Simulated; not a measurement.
# MgO (Periclase, Fm-3m): energy less the reference against strain, fitted and tested on a withheld row

The database entry behind the starting cell differs from later determinations by our own check (about 0.1 % long), so it need not match the best structure at ambient conditions.

System: MgO (Periclase, Fm-3m), 1 O and 1 Mg in the cell. From the study “MgO (Periclase, Fm-3m): modes against biaxial strain in the (001) plane”.

Method: DFT LDA, scalar-relativistic, plane waves, PAW; PAW set soft_1. Settings shared by all rows: cutoff 420 eV. The PAW files were made for PBE; the program adapts parts of them to the functional of the run, but their partial waves stay those of PBE, an approximation that was not tested in this session. Only the zone centre was solved, so an instability at another wavevector cannot show here.

Stress is positive in compression; energies are extrapolated to zero smearing, and E0 is that at rest; the axis is the normal of the plane; the edges not held and the atoms are relaxed in each cell.

Computed values, one withheld:

```tsv
strain (%)	energy less the reference (meV/atom)
-4	38.38
-3	20.71
-2	8.81
-1	2.08
0	0.00
1	1.94
2	?
3	16.32
4	27.94
```

Fit the rows given and predict the energy less the reference at strain = 2 %.

**Law.** Counted from rest, the energy starts with the square of the strain, and a cubic term holds the first anharmonic part. In symbols, E = c2 x² + c3 x³, x in %, with energy less the reference in meV/atom.

**Fit.** Least squares on 7 rows gives c2 = 2.068 and c3 = -0.081426.

```tsv
strain (%)	computed	fit	computed − fit
-4	38.38	38.299	0.081
-3	20.71	20.811	-0.101
-2	8.81	8.923	-0.113
-1	2.08	2.149	-0.069
1	1.94	1.987	-0.047
3	16.32	16.413	-0.093
4	27.94	27.877	0.063
```

The cubic term is negative, so stretching costs less than compression of the same size.

**Prediction.** At strain = 2 % the law predicts 7.621 meV/atom. The computed value is 7.53 meV/atom, 0.091 below the prediction. The row lies between fitted rows, so this is an interpolation. The miss is about equal to the rms residual of the fit, 0.084.

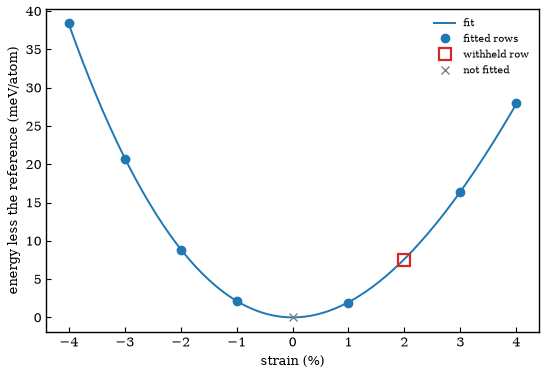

The rows, the fitted law and the withheld row.

Wall times in the study that this comes from, which may hold more runs than are used here (LDA, MgO, 2 atoms, cutoff 420 eV), all on 4 threads of Arm Neoverse V2, shared host:

| run | k-mesh | runs | wall time |
| --- | --- | --- | --- |
| cell relaxation | 10×10×10 | 1 | 1.8 s |
| cell relaxation | 12×12×12 | 9 | 0.64 to 3.5 s each |
| DFPT phonons | 12×12×12 | 9 | 3.4 to 14 s each |

[Logs are printed without paths, hosts, clocks, repeated set-up lines and the standing remarks that a program may print on its own settings, such as how far it seeks lower states.]

[Hosts, paths, dates, database ids (printed as entryN), source tags and the programs' standing remarks are cut or masked in the printed files.]
